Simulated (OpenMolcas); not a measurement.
# Dy²⁺ among point charges: CASSCF levels and susceptibility, part 2 of 2

Aim: the splitting of the states of Dy²⁺ in the field of 3 point charges, its lowest levels with spin-orbit coupling and its magnetic susceptibility.

OpenMolcas 26.06; ANO-RCC-VTZP, DKH2, active space 10 electrons in 7 orbitals (4f), orbitals: highest spin of each parity. Surroundings: 3 point charges of -0.5 e arranged as a planar triangle (D3h), 2.82 Å from the ion. Earlier steps stand in the parts before.

## Step 6: RASSI: spin-orbit coupling between the states

a.inp reads:

```
&RASSI
NrOfJobIphs=3 33 106 31
1 2 3 4 5 6 7 8 9 10 11 12 13 14 15 16 17 18 19 20 21 22 23 24 25 26 27
28 29 30 31 32 33
1 2 3 4 5 6 7 8 9 10 11 12 13 14 15 16 17 18 19 20 21 22 23 24 25 26 27
28 29 30 31 32 33 34 35 36 37 38 39 40 41 42 43 44 45 46 47 48 49 50 51
52 53 54 55 56 57 58 59 60 61 62 63 64 65 66 67 68 69 70 71 72 73 74 75
76 77 78 79 80 81 82 83 84 85 86 87 88 89 90 91 92 93 94 95 96 97 98 99
100 101 102 103 104 105 106
1 2 3 4 5 6 7 8 9 10 11 12 13 14 15 16 17 18 19 20 21 22 23 24 25 26 27
28 29 30 31
IphNames
JOB001
JOB002
JOB003
EJob
SpinOrbit
DIPRint=1.0
SOCoupling=1000.0
Subsets=2
Property=9
'ANGMOM' 1 'ANGMOM' 2 'ANGMOM' 3 'MLTPL  1' 1 'MLTPL  1' 2 'MLTPL  1' 3
'AMFI' 1 'AMFI' 2 'AMFI' 3
SOProperty=3
'ANGMOM' 1 'ANGMOM' 2 'ANGMOM' 3
```

What it wrote:

```text
SPIN-FREE ENERGIES:
  (Shifted by EMIN (a.u.) =     -12146.3374267991)

 SF State       Relative EMIN(au)   Rel lowest level(eV)    D:o, cm**(-1)      L_eff

     1             0.0000000000        0.0000000000              0.0000         6.0
     2             0.0000369418        0.0010052379              8.1078         6.0
     3             0.0000369418        0.0010052379              8.1078         6.0
     4             0.0001400755        0.0038116494             30.7430         6.0
     5             0.0001400755        0.0038116494             30.7430         6.0
     6             0.0002744445        0.0074680140             60.2336         6.0
     7             0.0003090935        0.0084108629             67.8382         6.0
     8             0.0004691771        0.0127669597            102.9725         6.0
     9             0.0004691771        0.0127669597            102.9725         6.0
    10             0.0006626210        0.0180308354            145.4285         6.0
    11             0.0006626210        0.0180308354            145.4285         6.0
    12             0.0009000923        0.0244927591            197.5474         6.0
    13             0.0009001818        0.0244951942            197.5671         6.0
    14             0.0740013467        2.0136792281          16241.4183         3.0
    15             0.0740192235        2.0141656804          16245.3418         3.0
    16             0.0748189725        2.0359279596          16420.8664         0.0
    17             0.0748309879        2.0362549157          16423.5035         3.0
    18             0.0748309879        2.0362549157          16423.5035         3.0
    19             0.0752786105        2.0484353470          16521.7453         3.0
    20             0.0752786105        2.0484353470          16521.7453         3.0
    21             0.0754375920        2.0527614521          16556.6377         3.0
    34             0.0885092768        2.4084601181          19425.5409         7.0
    35             0.0885092768        2.4084601181          19425.5409         7.0
    36             0.0885638932        2.4099463047          19437.5278         7.0
    37             0.0885639135        2.4099468565          19437.5323         7.0
    38             0.0886115320        2.4112426237          19447.9833         7.0
    39             0.0886115320        2.4112426237          19447.9833         7.0
    40             0.0886477216        2.4122273918          19455.9260         7.0
    41             0.0886477216        2.4122273918          19455.9260         7.0
    42             0.0886706951        2.4128525333          19460.9681         7.0
    43             0.0886739799        2.4129419160          19461.6890         7.0
    44             0.0886872059        2.4133018145          19464.5918         7.0
    45             0.0886872059        2.4133018145          19464.5918         7.0
    46             0.0886947269        2.4135064715          19466.2425         7.0
    47             0.0886947269        2.4135064715          19466.2425         7.0
    48             0.0886969935        2.4135681477          19466.7399         7.0
    49             0.1128679544        3.0712935025          24771.6527         5.0
    50             0.1129108685        3.0724612549          24781.0712         5.0
    51             0.1129108685        3.0724612549          24781.0712         5.0
    52             0.1130368710        3.0758899573          24808.7256         5.0
Eigenvalues of complex Hamiltonian:
   -----------------------------------
  (Shifted by EMIN (a.u.) =     -12146.3374267991)

 SO State       Relative EMIN(au)   Rel lowest level(eV)    D:o, cm**(-1)     J-value

     1            -0.0301872723        0.0000000000              0.0000         8.0
     2            -0.0301698649        0.0004736776              3.8205         7.9
     3            -0.0301698649        0.0004736771              3.8205         7.9
     4            -0.0301193356        0.0018486495             14.9104         7.8
     5            -0.0301193356        0.0018486491             14.9104         7.8
     6            -0.0300493627        0.0037527098             30.2676         7.5
     7            -0.0300287314        0.0043141167             34.7957         7.5
     8            -0.0299361814        0.0068325297             55.1081         7.0
     9            -0.0299361814        0.0068325297             55.1081         7.0
    10            -0.0298181753        0.0100436403             81.0074         6.4
    11            -0.0298181753        0.0100436403             81.0074         6.4
    12            -0.0296885008        0.0135722616            109.4677         5.5
    13            -0.0296883242        0.0135770687            109.5064         5.5
    14            -0.0295461942        0.0174446223            140.7004         4.3
    15            -0.0295461942        0.0174446223            140.7004         4.3
    16            -0.0293814857        0.0219265691            176.8497         2.4
    17            -0.0293814857        0.0219265691            176.8497         2.4
    18            -0.0107254936        0.5295819753           4271.3667         7.0
    19            -0.0107080239        0.5300573509           4275.2009         6.9
    20            -0.0107080239        0.5300573518           4275.2009         6.9
    21            -0.0106563894        0.5314623966           4286.5333         6.7
    22            -0.0106563894        0.5314623971           4286.5333         6.7
    23            -0.0105741441        0.5337004062           4304.5841         6.4
    24            -0.0105716314        0.5337687804           4305.1356         6.4
    25            -0.0104612677        0.5367719295           4329.3576         5.8
    26            -0.0104612677        0.5367719295           4329.3576         5.8
    27            -0.0103262473        0.5404460207           4358.9911         5.1
    28            -0.0103262473        0.5404460207           4358.9911         5.1
    29            -0.0101724831        0.5446301591           4392.7385         4.0
    30            -0.0101724808        0.5446302206           4392.7390         4.0
    31            -0.0100031545        0.5492378233           4429.9018         2.2
    32            -0.0100031545        0.5492378233           4429.9018         2.2
    33             0.0036534784        0.9208537364           7427.1863         6.0
    34             0.0036738780        0.9214088394           7431.6635         5.9
    35             0.0036738781        0.9214088400           7431.6635         5.9
    36             0.0037352306        0.9230783288           7445.1288         5.7
    37             0.0037352306        0.9230783286           7445.1288         5.7
    38             0.0038347044        0.9257851464           7466.9608         5.3
    39             0.0038399411        0.9259276449           7468.1101         5.3
    40             0.0039775358        0.9296717889           7498.3087         4.6
    41             0.0039775358        0.9296717889           7498.3087         4.6
Weights of the five most important spin-orbit-free states for each spin-orbit state.

 SO State  Total energy (au)           Spin-free states, spin, and weights
 -------------------------------------------------------------------------------------------------------
    1        -0.030187       1 2.0  0.4109    2 2.0  0.2341    3 2.0  0.2341    4 2.0  0.0363    5 2.0  0.0363
    2        -0.030170       3 2.0  0.4271    1 2.0  0.3088    4 2.0  0.0816    5 2.0  0.0816    2 2.0  0.0343
    3        -0.030170       2 2.0  0.4271    1 2.0  0.3088    4 2.0  0.0816    5 2.0  0.0816    3 2.0  0.0343
    4        -0.030119       5 2.0  0.3512    3 2.0  0.1890    2 2.0  0.1890    1 2.0  0.1107    6 2.0  0.0634
    5        -0.030119       4 2.0  0.3512    3 2.0  0.1890    2 2.0  0.1890    1 2.0  0.1107    6 2.0  0.0634
    6        -0.030049       6 2.0  0.2847    5 2.0  0.2237    4 2.0  0.2237    3 2.0  0.0879    2 2.0  0.0879
    7        -0.030029       7 2.0  0.2842    4 2.0  0.2090    5 2.0  0.2090    3 2.0  0.0873    2 2.0  0.0873
    8        -0.029936       7 2.0  0.2411    6 2.0  0.2183    9 2.0  0.1900    5 2.0  0.1309    4 2.0  0.1308
    9        -0.029936       7 2.0  0.2411    6 2.0  0.2183    8 2.0  0.1900    4 2.0  0.1309    5 2.0  0.1308
   10        -0.029818       8 2.0  0.2229    9 2.0  0.2229    7 2.0  0.1912    6 2.0  0.1877   10 2.0  0.0598
   11        -0.029818       8 2.0  0.2229    9 2.0  0.2229    7 2.0  0.1912    6 2.0  0.1877   11 2.0  0.0598
   12        -0.029689       8 2.0  0.2638    9 2.0  0.2638   11 2.0  0.1882   10 2.0  0.1882   12 2.0  0.0459
```

These steps: 75 s of run time, 1 thread of Arm Neoverse V2, shared host.

States without spin-orbit coupling:

```csv
state,degeneracy,E (cm-1),free-ion L (%)
5A1,1,0,I (100)
5E,2,8,I (100)
5E,2,31,I (100)
5A1,1,60,I (100)
5A2,1,68,I (100)
5E,2,103,I (100)
5E,2,145,I (100)
quintet,2,198,I (100)
5A1,1,16241,F (100)
5A2,1,16245,F (100)
5A1,1,16421,S (100)
5E,2,16424,F (100)
5E,2,16522,F (100)
5A2,1,16557,F (100)
3E,2,19426,K (100)
triplet,2,19438,K (100)
3E,2,19448,K (100)
3E,2,19456,K (100)
3A2,1,19461,K (100)
3A1,1,19462,K (100)
3E,2,19465,K (100)
3E,2,19466,K (100)
3A2,1,19467,K (100)
3A2,1,24772,H (100)
```

With spin-orbit coupling:

```
E (cm-1)  Degeneracy  Label  2S+1     J  abs mJ (%)                g
     0.0           1     A1     5  8.00     0 (100)                 
     3.8           2      E     5  8.00     1 (100)   0.00 0.00 2.49
    14.9           2      E     5  8.00     2 (100)   0.00 0.00 4.95
    30.3           1     A1     5  8.00     3 (100)                 
    34.8           1     A2     5  8.00     3 (100)                 
    55.1           2      E     5  8.00     4 (100)   0.00 0.00 9.93
    81.0           2      E     5  8.00     5 (100)  0.00 0.00 12.45
   109.5           2            5  8.00     6 (100)  0.00 0.00 14.94
   140.7           2      E     5  8.00     7 (100)  0.00 0.00 17.43
   176.8           2      E     5  8.00     8 (100)  0.00 0.00 19.91
    4271           1     A2     5  7.00     0 (100)                 
    4275           2      E     5  7.00     1 (100)   0.00 0.00 2.36
    4287           2      E     5  7.00     2 (100)   0.00 0.00 4.72
    4305           1     A2     5  7.00     3 (100)                 
    4305           1     A1     5  7.00     3 (100)                 
    4329           2      E     5  7.00     4 (100)   0.00 0.00 9.43
    4359           2      E     5  7.00     5 (100)  0.00 0.00 11.77
    4393           2            5  7.00     6 (100)  0.00 0.00 14.12
    4430           2      E     5  7.00     7 (100)  0.00 0.00 16.45
    7427           1     A1     5  6.00     0 (100)                 
    7432           2      E     5  6.00     1 (100)   0.00 0.00 2.16
    7445           2      E     5  6.00     2 (100)   0.00 0.00 4.32
    7467           1     A2     5  6.00     3 (100)                 
    7468           1     A1     5  6.00     3 (100)
```

The table of states holds 24 of 102 computed; the rest, higher up, is left out. Labels of spin-orbit levels are those of the rotation subgroup (D3 for D3h). Principal g values are given for doublets only; a zero marks a field direction without first-order Zeeman splitting.

Powder χT (cm³ K/mol): 8.63 at 2 K, 11.72 at 5 K, 12.82 at 10 K, 13.41 at 20 K, 13.78 at 50 K, 13.89 at 100 K, 13.92 at 150 K, 13.94 at 200 K, 13.95 at 250 K, 13.95 at 300 K.

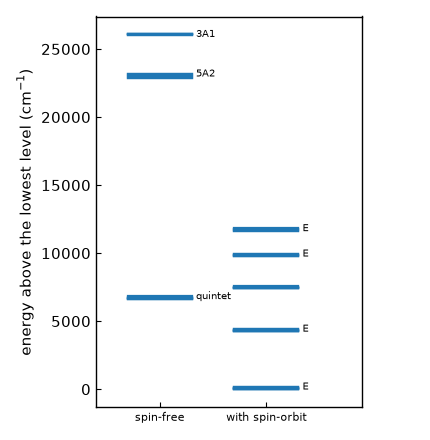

The states in the field without (left) and with (right) spin-orbit coupling.

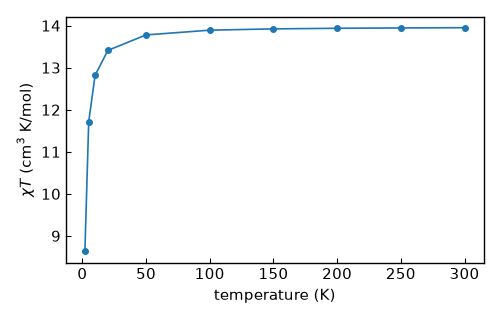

χT against temperature.

Stevens parameters of the J = 8 multiplet, 177 cm⁻¹ wide (cm⁻¹): B20 = 9.174e-01, B40 = -3.121e-04, B60 = 8.919e-07, B66 = -1.366e-05.

Orbitals of the lowest block (energies include the constant potential of the surroundings):

```csv
shell,space,energy (hartree),mean occupation,⟨r²⟩ (bohr²)
1s,inactive,-1984.0011,2.000,0.000576
2s,inactive,-335.2838,2.000,0.00943
2p,inactive,-298.0986,6.000,0.00764
3s,inactive,-76.7300,2.000,0.0624
3p,inactive,-65.0097,6.000,0.0626
3d,inactive,-49.5616,10.000,0.0527
4s,inactive,-16.2552,2.000,0.318
4p,inactive,-12.2875,6.000,0.359
4d,inactive,-6.6942,10.000,0.436
4f,RAS2,,10.000,0.902
5s,inactive,-2.4084,2.000,1.99
5p,inactive,-1.3783,6.000,2.74
```

## Step 7: Summary of results

This closing draws on all 2 parts.

| quantity | value |
| --- | --- |
| method | CASSCF |
| spin-free ground state | 5A1, 1-fold in its orbital part |
| first state of the same spin within the active space | 5E at 8.11 cm⁻¹ |
| lowest level | 1-fold A1 |
| next level | 3.8 cm⁻¹ |
| χT at 300 K | 13.95 cm³ K/mol |
| effective moment at 300 K | 10.56 μB |

What this shows: The spin-free ground state (5A1) comes to 100 % from free-ion I terms and keeps the highest spin of the shell. The triplets, singlets rest on orbitals optimised for another spin in at least one step, which raises them against the optimised states. Not all states of the active space went into the spin-orbit step. High states of lower spin are left out of the spin-orbit mixing, and CASSCF puts spin-flip levels too high. Point charges carry no covalency, so the field is a model and not that of real ligands.
